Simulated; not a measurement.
**Mg_i (4-fold void) (−1) in a 56-atom cell of MgSc2S4 (Fd-3m)**

Wanted: the geometry of Mg_i (4-fold void) at charge −1 in MgSc2S4 (Fd-3m), and the states that it brings. We take a cell of 56 host atoms with 1 Mg put in.

Calculated with an electronic-structure code; plane-wave PAW DFT, PBEsol; relaxation and single points of a defect supercell at fixed charge in a uniform background.

## (1) Starting point

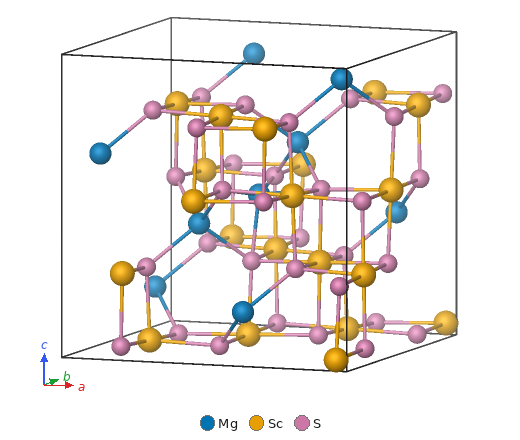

Start, viewed slightly off an axis; magnesium blue, scandium orange, sulfur pink. Some periodic images of atoms are drawn too.

The cell holds 57 atoms: 9 Mg, 16 Sc and 32 S. Its edges and angles: a = 10.581 Å, b = 10.581 Å, c = 10.581 Å, α = 90.0°, β = 90.0°, γ = 90.0°. It derives from MgSc2S4 (space group Fd-3m). Nearest the centre at fractional (0.162, 0.125, 0.088): Mg57 at 0.00 Å, Mg5 at 2.36 Å, Mg1 at 2.36 Å, S25 at 2.36 Å, S49 at 2.36 Å, S53 at 2.79 Å, S46 at 2.79 Å, S37 at 3.16 Å. The cell carries charge −1.

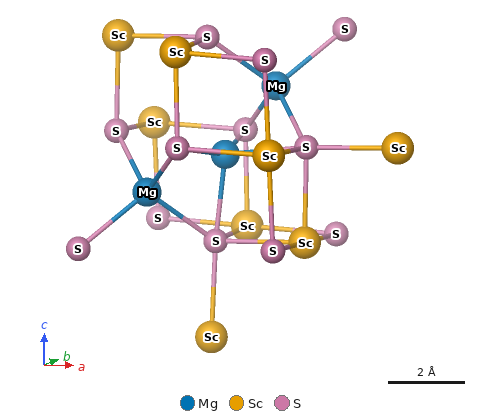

The atoms within 5 Å of the centre.

Screening for the image-charge correction: ε∞ = 6.61, ε0 = 15.67, from a response run on this crystal (DFPT, PBEsol) at that run's own cell.

The cell's shortest repeat is 10.6 Å.

The total moment is held at 1 μB.

## (2) Geometry, PBEsol

Each atom starts 0.05 Å or so off its site in a random direction: a symmetric start keeps its symmetry, and would miss off-centre moves and Jahn–Teller distortions. Forces are taken at one point at (¼, ¼, ¼). The cell holds 1 electron more than the neutral one, with a uniform background that keeps it neutral on the whole. The electron count is odd, so at least one spin is unpaired; this run locks the moment at 1 μB.

The input, qm1_M1.relax/input.yaml:

```yaml
crystal:
  lattice:
    - [10.58071308, 0.0, 0.0]
    - [0.0, 10.58071308, 0.0]
    - [0.0, 0.0, 10.58071308]
  atoms:
    - { symbol: Mg, position: [0.0, 0.0, 0.0] }
    - { symbol: Mg, position: [0.0, 0.5, 0.5] }
    - { symbol: Mg, position: [0.5, 0.0, 0.5] }
    - { symbol: Mg, position: [0.5, 0.5, 0.0] }
    - { symbol: Mg, position: [0.25, 0.25, 0.25] }
    - { symbol: Mg, position: [0.25, 0.75, 0.75] }
    - { symbol: Mg, position: [0.75, 0.25, 0.75] }
    - { symbol: Mg, position: [0.75, 0.75, 0.25] }
    - { symbol: Sc, position: [0.125, 0.125, 0.625] }
    - { symbol: Sc, position: [0.125, 0.625, 0.125] }
    - { symbol: Sc, position: [0.625, 0.125, 0.125] }
    - { symbol: Sc, position: [0.625, 0.625, 0.625] }
    - { symbol: Sc, position: [0.375, 0.375, 0.625] }
    - { symbol: Sc, position: [0.375, 0.875, 0.125] }
    - { symbol: Sc, position: [0.875, 0.375, 0.125] }
    - { symbol: Sc, position: [0.875, 0.875, 0.625] }
    - { symbol: Sc, position: [0.375, 0.125, 0.875] }
    - { symbol: Sc, position: [0.375, 0.625, 0.375] }
    - { symbol: Sc, position: [0.875, 0.125, 0.375] }
    - { symbol: Sc, position: [0.875, 0.625, 0.875] }
    - { symbol: Sc, position: [0.125, 0.375, 0.875] }
    - { symbol: Sc, position: [0.125, 0.875, 0.375] }
    - { symbol: Sc, position: [0.625, 0.375, 0.375] }
    - { symbol: Sc, position: [0.625, 0.875, 0.875] }
    - { symbol: S, position: [0.38308278, 0.11691722, 0.11691722] }
    - { symbol: S, position: [0.38308278, 0.61691722, 0.61691722] }
    - { symbol: S, position: [0.88308278, 0.11691722, 0.61691722] }
    - { symbol: S, position: [0.88308278, 0.61691722, 0.11691722] }
    - { symbol: S, position: [0.36691722, 0.36691722, 0.86691722] }
    - { symbol: S, position: [0.36691722, 0.86691722, 0.36691722] }
    - { symbol: S, position: [0.86691722, 0.36691722, 0.36691722] }
    - { symbol: S, position: [0.86691722, 0.86691722, 0.86691722] }
    - { symbol: S, position: [0.36691722, 0.13308278, 0.63308278] }
    - { symbol: S, position: [0.36691722, 0.63308278, 0.13308278] }
    - { symbol: S, position: [0.86691722, 0.13308278, 0.13308278] }
    - { symbol: S, position: [0.86691722, 0.63308278, 0.63308278] }
    - { symbol: S, position: [0.11691722, 0.11691722, 0.38308278] }
    - { symbol: S, position: [0.11691722, 0.61691722, 0.88308278] }
    - { symbol: S, position: [0.61691722, 0.11691722, 0.88308278] }
    - { symbol: S, position: [0.61691722, 0.61691722, 0.38308278] }
    - { symbol: S, position: [0.38308278, 0.38308278, 0.38308278] }
    - { symbol: S, position: [0.38308278, 0.88308278, 0.88308278] }
    - { symbol: S, position: [0.88308278, 0.38308278, 0.88308278] }
    - { symbol: S, position: [0.88308278, 0.88308278, 0.38308278] }
    - { symbol: S, position: [0.13308278, 0.36691722, 0.63308278] }
    - { symbol: S, position: [0.13308278, 0.86691722, 0.13308278] }
    - { symbol: S, position: [0.63308278, 0.36691722, 0.13308278] }
    - { symbol: S, position: [0.63308278, 0.86691722, 0.63308278] }
    - { symbol: S, position: [0.13308278, 0.13308278, 0.86691722] }
    - { symbol: S, position: [0.13308278, 0.63308278, 0.36691722] }
    - { symbol: S, position: [0.63308278, 0.13308278, 0.36691722] }
    - { symbol: S, position: [0.63308278, 0.63308278, 0.86691722] }
    - { symbol: S, position: [0.11691722, 0.38308278, 0.11691722] }
    - { symbol: S, position: [0.11691722, 0.88308278, 0.61691722] }
    - { symbol: S, position: [0.61691722, 0.38308278, 0.61691722] }
    - { symbol: S, position: [0.61691722, 0.88308278, 0.11691722] }
    - { symbol: Mg, position: [0.161988, 0.125, 0.088012] }
  host:
    repeats: [1, 1, 1]
    atoms:
      - { symbol: Mg, position: [0.0, 0.0, 0.0] }
      - { symbol: Mg, position: [0.0, 0.5, 0.5] }
      # ... 54 more atoms of the perfect host
total_charge: -1
basis:
  ecutwfc: 420
  xc_grid: 2
hamiltonian:
  xc: pbesol
kpoints:
  mp_grid: { grid: [1, 1, 1], shift: [0.25, 0.25, 0.25] }
magnetization:
  spin_polarized: true
  initial_magnetization: 1
  spin_locking: { lock_magnetization: hard }
scf:
  occupations: { method: fixed }
  max_iter: 80
output:
  forces: true
  charged_corrections:
    epsilon: 6.61
    static_epsilon: 15.67
    defect_position: [0.161988, 0.125, 0.088012]
relax:
  f_tol: 0.02
  max_steps: 80
  random_displacement: { amplitude: 0.05, seed: 4860 }
checkpoint:
  write: "../qm1_M1.relax.run"
  compress: false
  write_wavefunctions: true
  write_every: 100000
```

Started as:

```
dft run input.yaml --threads 4 --pin off --max-ram 14131MiB --backend cpu --events-out ev --progress --plain --runs-dir out
```

Numbers of over 12 decimals in the logs are rounded to 6 here.

Log:

```text
[... repeated set-up lines and file paths are left out, and long positions are rounded to six places ...]
Engine: dft, x86_64-unknown-linux-gnu
Pseudopotentials: kind: paw
Pseudopotential: Mg, paw, valence charge 10, recommended cutoff 420 eV (normal), Mg.paw
Pseudopotential: Sc, paw, valence charge 11, recommended cutoff 420 eV (normal), Sc.paw
Pseudopotential: S, paw, valence charge 6, recommended cutoff 420 eV (normal), S.paw
Functional definition: PBEsol
  exchange = pbesol_x
  correlation = pbesol_c
Crystal: 57 atoms, lattice volume = 1184.527 Å³
Basis set: ecut = 420 eV, 23031 PW (Γ), exchange–correlation on 144×144×144 points (8 copies of the dense FFT grid, shifted against one another)
Bands: 287, of which v1, the nominal top of the filled ones, is band 230 counted from 1 (229 counted from 0)
Symmetry: 1 space group operations
k-points: 1
Non-local potential: Mg, projectors of the file, l = 0: 3, l = 1: 2, l = 2: 1
Non-local potential: Sc, projectors of the file, l = 0: 3, l = 1: 2, l = 2: 3, l = 3: 1
Non-local potential: S, projectors of the file, l = 0: 2, l = 1: 2, l = 2: 2
PAW form: soft (Blöchl's): semilocal exchange-correlation on the pseudo side does not see the compensation charge
PAW frozen core: Mg, regenerated for the run's functional, and the local potential with it (the file was generated under x = pbe(κ = 0.804, μ = 0.219515), c = pbe(β = 0.066725))
PAW frozen core: Sc, regenerated for the run's functional, and the local potential with it (the file was generated under x = pbe(κ = 0.804, μ = 0.219515), c = pbe(β = 0.066725))
PAW frozen core: S, regenerated for the run's functional, and the local potential with it (the file was generated under x = pbe(κ = 0.804, μ = 0.219515), c = pbe(β = 0.066725))
PAW one-centre angular grid: Mg, 110 points (default); XC on 64 Gauss nodes
PAW one-centre angular grid: Sc, 590 points (default); XC on 64 Gauss nodes
PAW one-centre angular grid: S, 110 points (default); XC on 64 Gauss nodes
Initial density: superposition of atomic densities (chi_scale 0.1, normalization cell, long waves kept (reshape's long-wave potential 0.16 eV rms))
Starting moments: Σ|m| = 1 μB on 57 of 57 sites
Initial wavefunctions: pseudopotential atomic-orbital guess
Functional: x = pbesol(κ = 0.804, μ = 0.123457), c = pbesol(β = 0.046)
SCF iter   1: F=—  HF=-79405.063150 eV  |F-HF|=—  |Δ(HF+E_count)|=         —  Δρ=1.80e-2 (↑1.80e-2 ↓1.80e-2)  dr2=3.59e1  dr2_m=2.03e-2  M=1.000 μB ∫|m|=1.008 μB  β_m=0.30  ethr=3.10e-3  ⟨swp⟩=4.0  Hψ=1798  notcnv=0  defer=106
preconditioner: auto → Resta (q_TF=auto, 2.330 Å⁻¹)  ε∞=6.8  [insulator: Δε(μ)=0.023 eV  Ē_g=7.240 eV  n_scr=250 (ndim 8)  ℏωp=17.4 eV  f_vac=0.000  ε∞_Penn≈6.8]
spin=Collinear: Resta preconditioning applied to the charge; magnetization (m = ρ↑ − ρ↓) channel mixes plain (no charge-response kernel on spin).
SCF iter   2: F=—  HF=-79400.662562 eV  |F-HF|=—  |Δ(HF+E_count)|=    4.40e0  Δρ=1.21e-2 (↑1.18e-2 ↓1.21e-2)  dr2=1.44e1  dr2_m=8.71e-3  M=1.000 μB ∫|m|=1.012 μB  β_m=0.54  ethr=3.10e-3  ⟨swp⟩=2.5  Hψ=632  notcnv=0  defer=108
SCF iter   3: F=—  HF=-79398.035221 eV  |F-HF|=—  |Δ(HF+E_count)|=    2.63e0  Δρ=4.49e-3 (↑4.49e-3 ↓4.12e-3)  dr2=1.69e0  dr2_m=4.09e-3  M=1.000 μB ∫|m|=1.065 μB  β_m=0.58  ethr=3.10e-3  ⟨swp⟩=2.5  Hψ=677  notcnv=0  defer=108
SCF iter   4: F=—  HF=-79397.911116 eV  |F-HF|=—  |Δ(HF+E_count)|=   1.24e-1  Δρ=2.29e-3 (↑2.29e-3 ↓1.88e-3)  dr2=4.21e-1  dr2_m=1.92e-3  M=1.000 μB ∫|m|=1.096 μB  β_m=0.59  ethr=3.69e-4  ⟨swp⟩=2.5  Hψ=1036  notcnv=0  defer=111
SCF iter   5: F=—  HF=-79397.895119 eV  |F-HF|=—  |Δ(HF+E_count)|=   1.60e-2  Δρ=9.07e-4 (↑9.07e-4 ↓8.89e-4)  dr2=5.92e-2  dr2_m=4.55e-5  M=1.000 μB ∫|m|=1.108 μB  β_m=0.71  ethr=9.18e-5  ⟨swp⟩=3.0  Hψ=906  notcnv=0  defer=111
SCF iter   6: F=—  HF=-79397.918035 eV  |F-HF|=—  |Δ(HF+E_count)|=   2.29e-2  Δρ=4.23e-4 (↑4.23e-4 ↓3.67e-4)  dr2=1.32e-2  dr2_m=4.59e-5  M=1.000 μB ∫|m|=1.116 μB  β_m=0.73  ethr=1.29e-5  ⟨swp⟩=3.0  Hψ=671  notcnv=0  defer=111
SCF iter   7: F=—  HF=-79397.921908 eV  |F-HF|=—  |Δ(HF+E_count)|=   3.87e-3  Δρ=2.33e-4 (↑2.33e-4 ↓1.95e-4)  dr2=4.01e-3  dr2_m=2.13e-5  M=1.000 μB ∫|m|=1.117 μB  β_m=0.79  ethr=2.88e-6  ⟨swp⟩=3.0  Hψ=894  notcnv=0  defer=111
SCF iter   8: F=—  HF=-79397.924944 eV  |F-HF|=—  |Δ(HF+E_count)|=   3.04e-3  Δρ=1.16e-4 (↑1.16e-4 ↓9.14e-5)  dr2=1.08e-3  dr2_m=5.70e-6  M=1.000 μB ∫|m|=1.115 μB  β_m=0.70  ethr=8.74e-7  ⟨swp⟩=2.0  Hψ=805  notcnv=0  defer=111
SCF iter   9: F=—  HF=-79397.925165 eV  |F-HF|=—  |Δ(HF+E_count)|=   2.20e-4  Δρ=3.41e-5 (↑3.41e-5 ↓3.14e-5)  dr2=8.79e-5  dr2_m=3.86e-7  M=1.000 μB ∫|m|=1.115 μB  β_m=0.78  ethr=2.36e-7  ⟨swp⟩=2.5  Hψ=667  notcnv=0  defer=111
SCF iter  10: F=—  HF=-79397.925236 eV  |F-HF|=—  |Δ(HF+E_count)|=   7.10e-5  Δρ=1.30e-5 (↑1.30e-5 ↓1.19e-5)  dr2=1.15e-5  dr2_m=3.68e-8  M=1.000 μB ∫|m|=1.115 μB  β_m=0.82  ethr=1.91e-8  ⟨swp⟩=2.0  Hψ=665  notcnv=0  defer=111
SCF iter  11: F=-79397.925242 eV  HF=-79397.925244 eV  |F-HF|=1.86e-6  |Δ(HF+E_count)|=   8.63e-6  Δρ=7.50e-6 (↑7.50e-6 ↓6.13e-6)  dr2=4.18e-6  dr2_m=2.45e-8  M=1.000 μB ∫|m|=1.115 μB  ethr=2.18e-9  ⟨swp⟩=4.0  Hψ=1399  notcnv=0
SCF 1 converged in 11 iterations: F = -79397.925242 eV  dr2 = 4.18e-6
  greatest PAW one-centre occupation: 1.000 electrons in one spin orbital (limit 2), on the Mg atom at site 4 (counted from 0), in its partial waves of l = 0
relax step   1: F+E_penalty+E_count = -79397.92524229 eV  Δ(F+E_penalty+E_count) = +0.000e0 eV  max|allowed force component| = 2.661e0 eV/Å  Δτ_max = 0.0000 Å  (11 SCF iters, dr2 threshold 1.00e-5 eV, accepted)
[... the SCF cycles and remarks between the steps are left out from here to the last step ...]
relax step   2: F+E_penalty+E_count = -79399.72704886 eV  Δ(F+E_penalty+E_count) = -1.802e0 eV  max|allowed force component| = 1.365e0 eV/Å  Δτ_max = 0.1904 Å  (8 SCF iters, dr2 threshold 1.00e-4 eV, accepted)
relax step   3: F+E_penalty+E_count = -79400.31476085 eV  Δ(F+E_penalty+E_count) = -5.877e-1 eV  max|allowed force component| = 4.195e-1 eV/Å  Δτ_max = 0.1947 Å  (9 SCF iters, dr2 threshold 1.00e-4 eV, accepted)
relax step   4: F+E_penalty+E_count = -79400.46546659 eV  Δ(F+E_penalty+E_count) = -1.507e-1 eV  max|allowed force component| = 1.933e-1 eV/Å  Δτ_max = 0.2000 Å  (8 SCF iters, dr2 threshold 1.66e-5 eV, accepted)
relax step   5: F+E_penalty+E_count = -79400.48848158 eV  Δ(F+E_penalty+E_count) = -2.301e-2 eV  max|allowed force component| = 5.574e-2 eV/Å  Δτ_max = 0.1299 Å  (10 SCF iters, dr2 threshold 3.53e-6 eV, accepted)
SCF iter   1: F=—  HF=-79400.489630 eV  |F-HF|=—  |Δ(HF+E_count)|=         —  Δρ=1.87e-4 (↑1.87e-4 ↓1.83e-4)  dr2=1.91e-3  dr2_m=1.06e-5  M=1.000 μB ∫|m|=1.120 μB  β_m=0.30  ethr=4.41e-6  ⟨swp⟩=5.0  Hψ=1059  notcnv=0  defer=111
SCF iter   2: F=—  HF=-79400.489464 eV  |F-HF|=—  |Δ(HF+E_count)|=   1.65e-4  Δρ=1.29e-4 (↑1.25e-4 ↓1.29e-4)  dr2=6.29e-4  dr2_m=3.45e-6  M=1.000 μB ∫|m|=1.120 μB  β_m=0.51  ethr=4.16e-7  ⟨swp⟩=1.0  Hψ=614  notcnv=0  defer=110
SCF iter   3: F=—  HF=-79400.489397 eV  |F-HF|=—  |Δ(HF+E_count)|=   6.75e-5  Δρ=4.42e-5 (↑4.42e-5 ↓4.29e-5)  dr2=8.81e-5  dr2_m=6.22e-7  M=1.000 μB ∫|m|=1.120 μB  β_m=0.56  ethr=1.37e-7  ⟨swp⟩=2.0  Hψ=873  notcnv=0  defer=106
SCF iter   4: F=—  HF=-79400.490326 eV  |F-HF|=—  |Δ(HF+E_count)|=   9.29e-4  Δρ=1.27e-5 (↑1.27e-5 ↓1.17e-5)  dr2=1.33e-5  dr2_m=3.69e-8  M=1.000 μB ∫|m|=1.120 μB  β_m=0.62  ethr=1.92e-8  ⟨swp⟩=2.0  Hψ=877  notcnv=0  defer=106
SCF iter   5: F=—  HF=-79400.490326 eV  |F-HF|=—  |Δ(HF+E_count)|=   2.74e-7  Δρ=7.63e-6 (↑7.63e-6 ↓5.77e-6)  dr2=5.23e-6  dr2_m=3.81e-8  M=1.000 μB ∫|m|=1.120 μB  β_m=0.63  ethr=2.91e-9  ⟨swp⟩=2.0  Hψ=663  notcnv=0  defer=106
SCF iter   6: F=—  HF=-79400.490326 eV  |F-HF|=—  |Δ(HF+E_count)|=   1.13e-7  Δρ=2.77e-6 (↑2.77e-6 ↓2.28e-6)  dr2=5.45e-7  dr2_m=5.83e-9  M=1.000 μB ∫|m|=1.120 μB  β_m=0.70  ethr=1.14e-9  ⟨swp⟩=2.0  Hψ=663  notcnv=0  defer=106
SCF iter   7: F=—  HF=-79400.490326 eV  |F-HF|=—  |Δ(HF+E_count)|=   7.86e-8  Δρ=1.67e-6 (↑1.67e-6 ↓1.12e-6)  dr2=1.91e-7  dr2_m=3.20e-9  M=1.000 μB ∫|m|=1.120 μB  β_m=0.72  ethr=1.19e-10  ⟨swp⟩=2.0  Hψ=885  notcnv=0  defer=106
iter 8 did not close the SCF: its close was put off for a magnetic moment that had not settled (scf_convergence_deferred on its scf_iter line)
SCF iter   8: F=-79400.490326 eV  HF=-79400.490326 eV  |F-HF|=4.60e-8  |Δ(HF+E_count)|=   2.56e-8  Δρ=1.11e-6 (↑1.11e-6 ↓5.77e-7)  dr2=7.35e-8  dr2_m=1.90e-9  M=1.000 μB ∫|m|=1.120 μB  β_m=0.70  ethr=2.18e-11  ⟨swp⟩=4.0  Hψ=1447  notcnv=0
iter 9 did not close the SCF: its close was put off for a magnetic moment that had not settled (scf_convergence_deferred on its scf_iter line)
SCF iter   9: F=-79400.490326 eV  HF=-79400.490326 eV  |F-HF|=1.51e-9  |Δ(HF+E_count)|=   4.31e-9  Δρ=5.80e-7 (↑5.80e-7 ↓2.67e-7)  dr2=9.69e-9  dr2_m=7.11e-10  M=1.000 μB ∫|m|=1.120 μB  β_m=0.81  ethr=1.60e-11  ⟨swp⟩=2.0  Hψ=1243  notcnv=0
SCF iter  10: F=-79400.490326 eV  HF=-79400.490326 eV  |F-HF|=1.76e-9  |Δ(HF+E_count)|=   3.96e-9  Δρ=4.14e-7 (↑4.14e-7 ↓1.28e-7)  dr2=4.43e-9  dr2_m=3.93e-10  M=1.000 μB ∫|m|=1.120 μB  ethr=2.11e-12  ⟨swp⟩=1.0  Hψ=1416  notcnv=0
SCF 6 converged in 10 iterations: F = -79400.490326 eV  dr2 = 4.43e-9
relax step   6: F+E_penalty+E_count = -79400.49032612 eV  Δ(F+E_penalty+E_count) = -1.845e-3 eV  max|allowed force component| = 1.029e-2 eV/Å  Δτ_max = 0.0120 Å  (10 SCF iters, accepted)
NSCF: frozen V_eff on 1 k-points
the band table was solved once a step of the walk had ended and its energy, with any forces and stress, was formed, with the checks that follow a solve (2394 applications of the Hamiltonian). They found nothing against the state; [...]
SCF converged after 10 iterations
Stability checked in part: among states of this total moment the steps that led to this state did not find it unstable. No probe was made; neither looks for a lower state of another moment (fixed_total_moment; see scf.lower_state_search)
Magnetization: 1.0000 μB (230.0000 up, 229.0000 down)
Absolute magnetization: 1.1161 μB (∫|ρ↑−ρ↓|, with the PAW one-centre terms)
Spin contamination: 0.0009 ħ² per cell (⟨S²⟩ above its minimum at these occupations)
Per-site moments (μB) at R_I (Å): [(-7.780838443777231e-6, 0.936153), (0.00014406, 0.996770), (-0.000211556, 0.997453), [... 54 left out ...]
Free energy (F): -79400.490326 eV
Harris-Foulkes:  -79400.490326 eV  (|F-HF|=1.76e-9)
Internal energy: -79400.490326 eV  (E = F + TS)
E sigma→0 (E₀):  -79400.490326 eV
Fermi energy:    8.075293 (↑ 8.075293, ↓ 7.918811) eV
--- Per-component energies (eV) ---
  E_band       = -6054.494191
  E_kinetic    = 8341.333203
  E_local      = -34894.869467  (includes V_loc(G=0)·N_el)
  E_nonlocal   = 3081.837534
  E_hartree    = 12453.427352
  E_xc         = -5039.035448
  E_vxc        = -5255.274332  (∫ρ·V_xc dr)
  E_paw        = -36125.794012  (= ΣΔE_a)
  E_vpaw       = -2234.375880  (= ΣTr[D̂ρ^β])
  E_aug_tail   = 0.000185  (compensation charges beyond the density's cutoff)
  E_ewald      = -27221.966210
  E_core_change = 4.576539  (= ΣΔE_core)
  E_smearing   = -0.000000  (= −TS)
  E_closure    = 0.000000  (closes the sum)
  E_deformation_potential = -13.707090  (in the stress; not in F)
  Σ components = -79400.490326   (vs F -79400.490326, Δ=0.00e0)
--- Forces (eV/Å), atoms counted from 1 ---
  atom   1  Mg     0.00069476     0.00049194    -0.00193595
  atom   2  Mg     0.00015234    -0.00061007    -0.00163811
  [... 2 atoms left out ...]
  atom   5  Mg    -0.00119983    -0.00357576    -0.00320001
  [... 11 atoms left out ...]
  atom  17  Sc    -0.00250741     0.00220105     0.00328193
  [... 7 atoms left out ...]
  atom  25  S      0.00989341     0.00113070    -0.00108467
  [... 9 atoms left out ...]
  atom  35  S     -0.00652734    -0.00279904    -0.00029764
  [... 1 atom left out ...]
  atom  37  S     -0.00177845    -0.00040272     0.00778823
  [... 8 atoms left out ...]
  atom  46  S      0.00147089    -0.00678343     0.00323275
  [... 2 atoms left out ...]
  atom  49  S     -0.00311115    -0.00316069    -0.00587228
  [... 3 atoms left out ...]
  atom  53  S     -0.00426247     0.00509309    -0.00509815
  [... 3 atoms left out ...]
  atom  57  Mg     0.00040592     0.00068499     0.00078115
  max |Σ_I F_I| component: 2.04e-6 eV/Å
--- Charged-cell corrections in eV (Makov–Payne, q = -1.000 e, ε = 15.670) ---
  F (periodic)     = -79400.490326  (uncorrected; the corrections below are reported, never added to it)
  E_corr1          = +0.123209  (monopole, q²α_M/2εL)
  F Makov-Payne    = -79400.367117  (F + E_corr1; no measured alignment; for a localised charge, not one spread in a band: unchecked)
  no potential alignment in this run, which stands beside a crystal: run the host's input off dft write-host-input, and read the two finished runs by dft place-levels (neither reads a slab, a wire or a sheet, whose cell leaves a vacuum)
--- Band table (eV) ---
  k-point 0 ↑: bands = ["-68.8367", "-68.4050", "-68.4049", "-68.1332", [... 279 left out ...] "10.3373", "10.3477", "10.3598", "10.3653"]
  k-point 0 ↓: bands = ["-68.8368", "-68.4051", "-68.4049", "-68.1334", [... 279 left out ...] "10.3643", "10.3702", "10.3829", "10.3907"]
--- Relaxed structure (6 steps of the walk, 6 accepted, 0 SCFs on fresh bases) ---
  F+E_penalty+E_count = -79400.49032612 eV   max|allowed force component| = 1.029e-2 eV/Å
  atoms:
    - { symbol: Mg, position: [-0.022598, -0.023223, -0.023612] }
    - { symbol: Mg, position: [0.004001, 0.501309, 0.500587] }
    [... 2 atoms left out ...]
    - { symbol: Mg, position: [0.273280, 0.273736, 0.272915] }
    [... 11 atoms left out ...]
    - { symbol: Sc, position: [0.374921, 0.125026, 0.874985] }
    [... 7 atoms left out ...]
    - { symbol: S, position: [0.373510, 0.122756, 0.121931] }
    [... 9 atoms left out ...]
    - { symbol: S, position: [0.877315, 0.127745, 0.127247] }
    [... 1 atom left out ...]
    - { symbol: S, position: [0.122188, 0.122585, 0.372166] }
    [... 8 atoms left out ...]
    - { symbol: S, position: [0.128759, 0.877964, 0.127478] }
    [... 2 atoms left out ...]
    - { symbol: S, position: [0.128575, 0.127915, 0.876913] }
    [... 3 atoms left out ...]
    - { symbol: S, position: [0.122150, 0.372559, 0.121570] }
    [... 3 atoms left out ...]
    - { symbol: Mg, position: [0.125477, 0.125248, 0.124501] }
```

It took 3 min on 4 threads of Intel Xeon Platinum 8375C at 2.90GHz (Ice Lake), shared host; peak memory 3.6 GiB.

(Part 1 of 2 ends here.)

[Logs are printed without paths, hosts, clocks, repeated set-up lines and the standing remarks that a program may print on its own settings, such as how far it seeks lower states.]

[Hosts, paths, dates, database ids (printed as entryN), source tags and the programs' standing remarks are cut or masked in the printed files.]

[A defect's name tells the site on which it was built; relaxed atoms can leave that site.]

[For some hosts the program warned that the k-mesh of the response run may be too coarse for force constants and the static dielectric constant; such warnings are not shown here.]
